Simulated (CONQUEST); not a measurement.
## Single-point calculation, with input and output: CuAu3

- system: CuAu3 (P1, 4 atoms in the cell)
- method: Kohn-Sham DFT of a periodic cell, PBEsol, PseudoDojo NC PBEsol, no spin polarisation (CONQUEST 1.3)

The structure derives from an entry of the Crystallography Open Database. It belongs to a series of runs on one base structure; here: atoms moved at random by about 0.05 A.

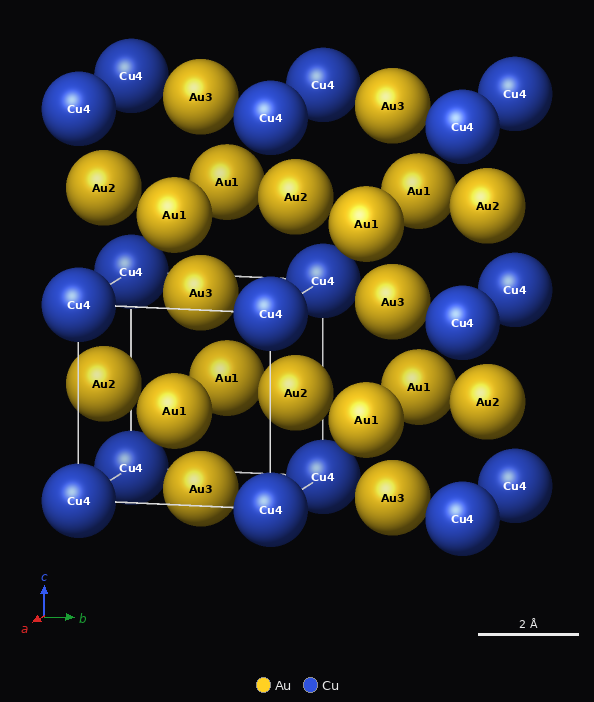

*The structure as given in the input (spheres-only view of the cell of the calculation, repeated 1 × 2 × 2, seen slightly off an axis; atoms are numbered from 1 in the order of the input).*

### The input
```
IO.Title CuAu3
IO.Coordinates coords.dat
IO.FractionalAtomicCoords T
IO.Iprint 2
IO.Iprint_init 1
General.NumberOfSpecies 2
General.PseudopotentialType hamann
AtomMove.TypeOfRun static
AtomMove.FullStress T
Grid.GridCutoff 150
DM.SolutionMethod diagon
Diag.MPMesh T
Diag.GammaCentred T
Diag.MPMeshX 7
Diag.MPMeshY 7
Diag.MPMeshZ 7
Diag.kT 0.00183747
minE.SCTolerance 1e-6
SC.MaxIters 100
IO.AtomChargeOutput T
%block ChemicalSpeciesLabel
1 196.970 Au
2 63.550 Cu
%endblock
```

Run on 1 thread of AMD EPYC (Zen 3), 32 GiB of memory available, shared host.

Launched with:
```bash
OMP_NUM_THREADS=1 Conquest
```

### The program's output
```
Simulation cell dimensions:     7.5211 a0 x     7.5211 a0 x     7.5211 a0

      Atomic coordinates (a0)
         Atom         X         Y         Z  Species
            1    7.4964    3.7592    3.5950        1
            2    3.7012    7.4714    3.8256        1
            3    3.6394    3.7346    7.4844        1
            4    0.0627    0.0346    7.5133        2

         Monkhorst-Pack mesh:   7 x   7 x   7 gamma-centred
        This calculation includes non-local pseudopotentials,
         with a maximum core radius of      7.03180871

    Job title: CuAu3
    Job to be run: static calculation

    Ground state search:
      Support functions represented with PAO basis
      1:1 PAO to SF mapping
      Non-spin-polarised electrons
      Solving for the K matrix using diagonalisation
      Using Fermi-Dirac smearing

    Integration grid size:     48 x   48 x   48

    Integration grid spacing:  0.157 a0 x 0.157 a0 x 0.157 a0

    Number of species:  2
    --------------------------------------------------------
    |   #  mass (au)  Charge (e)  SF Rad (a0)  NSF  Label  |
    --------------------------------------------------------
    |   1    196.970      19.000        7.208   19  Au     |
    |   2     63.550      19.000        7.208   19  Cu     |
    --------------------------------------------------------
          SCF tolerance:                 0.00000100
          SCF iterations:               100

    LibXC version:  6. 2. 2
    Using the GGA functional Perdew, Burke & Ernzerhof SOL
    Using the GGA functional Perdew, Burke & Ernzerhof SOL

           radial cut-off to be used is taken to be max PAO cut-off radius for this species:    7.030739

           greatest ang. mom. for making density from PAOs:  2

           radial cut-off to be used is taken to be max PAO cut-off radius for this species:    7.031809

           greatest ang. mom. for making density from PAOs:  2
    Minimum blocs/proc is     1728. Maximum blocs/proc is     1728
    set_atom_dens: In set_atomic_density, electrons :      76.000000000000
 matrix_size & matrix_size_padH =           76          76

    Screened ion int: energy:    -514.486895280256 Ha

    new_SC_potl: Starting.  Tolerance:  0.10000E-05

    PulayMixSC: Starting Pulay mixing, A_up =  0.500 A_dn =  0.500
    PulayMixSC: Spin non-polarised calculation.
          Harris-Foulkes Energy            :      -631.756428352292914 Ha
          GroundState Energy (E-(1/2)TS)   :      -631.756664216371860 Ha
          Free Energy (E-TS)               :      -631.756900080450691 Ha
          DFT Total Energy                 :      -631.574421300198992 Ha
          Total number of electrons        :        76.000000000000142
    PulayMixSC: Pulay iteration     1 residual:              0.30148E-02
          Harris-Foulkes Energy            :      -631.696416723258267 Ha
          GroundState Energy (E-(1/2)TS)   :      -631.696648393613827 Ha
          Free Energy (E-TS)               :      -631.696880063969274 Ha
          DFT Total Energy                 :      -631.643300905916703 Ha
          Total number of electrons        :        76.000028799221994
    PulayMixSC: Pulay iteration     2 residual:              0.14595E-02
          Harris-Foulkes Energy            :      -631.686347419636604 Ha
          GroundState Energy (E-(1/2)TS)   :      -631.686582135909475 Ha
          Free Energy (E-TS)               :      -631.686816852182233 Ha
          DFT Total Energy                 :      -631.657988755386782 Ha
          Total number of electrons        :        76.000038171603379
    PulayMixSC: Pulay iteration     3 residual:              0.89587E-03
          Harris-Foulkes Energy            :      -631.682680773631205 Ha
          GroundState Energy (E-(1/2)TS)   :      -631.682947986204226 Ha
          Free Energy (E-TS)               :      -631.683215198777134 Ha
          DFT Total Energy                 :      -631.678526179546679 Ha
          Total number of electrons        :        76.000044163372408
    PulayMixSC: Pulay iteration     4 residual:              0.40305E-03
          Harris-Foulkes Energy            :      -631.681855386863390 Ha
          GroundState Energy (E-(1/2)TS)   :      -631.682110831762657 Ha
          Free Energy (E-TS)               :      -631.682366276662037 Ha
          DFT Total Energy                 :      -631.681421674978992 Ha
          Total number of electrons        :        76.000054428178885
    PulayMixSC: Pulay iteration     5 residual:              0.12147E-03
          Harris-Foulkes Energy            :      -631.681778448361001 Ha
          GroundState Energy (E-(1/2)TS)   :      -631.682030722978766 Ha
          Free Energy (E-TS)               :      -631.682282997596531 Ha
          DFT Total Energy                 :      -631.681774504821419 Ha
          Total number of electrons        :        76.000055464967275
    PulayMixSC: Pulay iteration     6 residual:              0.94887E-05
          Harris-Foulkes Energy            :      -631.681778267414643 Ha
          GroundState Energy (E-(1/2)TS)   :      -631.682030736866295 Ha
          Free Energy (E-TS)               :      -631.682283206317948 Ha
          DFT Total Energy                 :      -631.681772559827664 Ha
          Total number of electrons        :        76.000054890096123
    PulayMixSC: Pulay iteration     7 residual:              0.14261E-04
          Harris-Foulkes Energy            :      -631.681777107928724 Ha
          GroundState Energy (E-(1/2)TS)   :      -631.682029659402360 Ha
          Free Energy (E-TS)               :      -631.682282210876110 Ha
          DFT Total Energy                 :      -631.681777093638857 Ha
          Total number of electrons        :        76.000054205120946
    PulayMixSC: Pulay iteration     8 residual:              0.12363E-05
          Harris-Foulkes Energy            :      -631.681777271680403 Ha
          GroundState Energy (E-(1/2)TS)   :      -631.682029862776062 Ha
          Free Energy (E-TS)               :      -631.682282453871721 Ha
          DFT Total Energy                 :      -631.681777265904884 Ha
          Total number of electrons        :        76.000054299677231
    PulayMixSC: Pulay iteration     9 residual:              0.41983E-06
    PulayMixSC: Reached SCF tolerance of  0.41983E-06 after      9 iterations
      | Number of electrons      =        76.000054
      |* band energy as 2Tr[K.H] =      -103.125686605676634 Ha
      |  screened ion-ion energy =      -514.486895280256022 Ha
      |  Ha correction           =         4.550172561071100 Ha
      |  XC correction           =       -18.619367723457479 Ha
      | GS Energy as E-(1/2)TS   =      -631.682029862776062 Ha
      | Free Energy as E-TS      =      -631.682282453871721 Ha
      |* Harris-Foulkes energy   =      -631.681777271680403 Ha
      |* DFT total energy        =      -631.681777265904884 Ha
      |  estimated accuracy      =        -0.000000005775519 Ha

    force: Forces on atoms (Ha/a0)
    force:  Atom   X              Y              Z
    force:     1  -0.0101152657  -0.0020995359   0.0091872488
    force:     2   0.0061957140   0.0044545897  -0.0054099561
    force:     3   0.0101582467  -0.0006459112  -0.0022430463
    force:     4  -0.0063247906  -0.0017521475  -0.0017307200

    force: Maximum force :        0.01015825(Ha/a0) on atom         3 in x direction
    force: Force Residual:        0.01040837 Ha/a0
    force: Total stress:         -0.92595428    -0.14615449     0.52875149 GPa
                            -0.14615449    -0.71324045    -0.12290943
                             0.52875149    -0.12290943    -0.66635602
    force: Average pressure:      0.76851692 GPa

    force: Finished force
    get_E_and_F: Change in energy during last step of electronic optimisation: -0.16375E-06

    BIBLIOGRAPHY: Please consider citing the following references in the conquest.bib file

    CONQUEST:         Bowler2002pt, Miyazaki2004, Nakata2020
    Basis:            Bowler2019
    DM:               Bowler:2006xr
    Pseudopotentials: Hamann2013, Bowler2019
    XC references from LibXC:
```

### File coords.dat
```
    7.5211099760     0.0000000000     0.0000000000
    0.0000000000     7.5211099760     0.0000000000
    0.0000000000     0.0000000000     7.5211099760
4
  0.9967130000   0.4998260000   0.4779900000 1 T T T
  0.4921100000   0.9933960000   0.5086510000 1 T T T
  0.4838950000   0.4965450000   0.9951180000 1 T T T
  0.0083420000   0.0045990000   0.9989630000 2 T T T
```

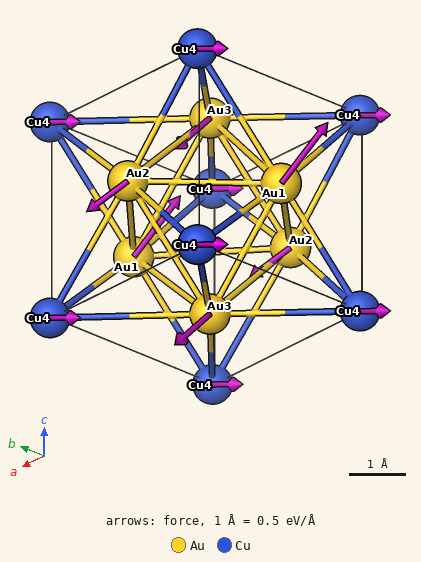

*Forces on the atoms as pink arrows (ball-and-stick view of the cell of the calculation, seen at an oblique angle; atoms are numbered from 1 in the order of the input).*

The largest act on Au1 (0.71 eV/Å); Au3 (0.54 eV/Å); Au2 (0.48 eV/Å); Cu4 (0.35 eV/Å). The geometry is not a stationary point of this energy.

### Results in brief

```json
{"quantity": "outcome", "value": "converged"}
{"quantity": "space group (tolerance 0.01 Å)", "value": "P1 (1)"}
{"quantity": "electrons treated", "value": "76"}
{"quantity": "free energy", "value": "−17188.9506 eV"}
{"quantity": "Fermi energy", "value": "−4.238 eV"}
{"quantity": "gap on the k-point mesh", "value": "none (metallic)"}
{"quantity": "pressure", "value": "0.77 GPa"}
{"quantity": "largest force (length of the vector)", "value": "0.711 eV/Å"}
{"quantity": "wall time", "value": "2.6 min"}
{"quantity": "peak memory", "value": "1.2 GiB"}
```

### Notes

Spin–orbit coupling is left out, which matters for Au.
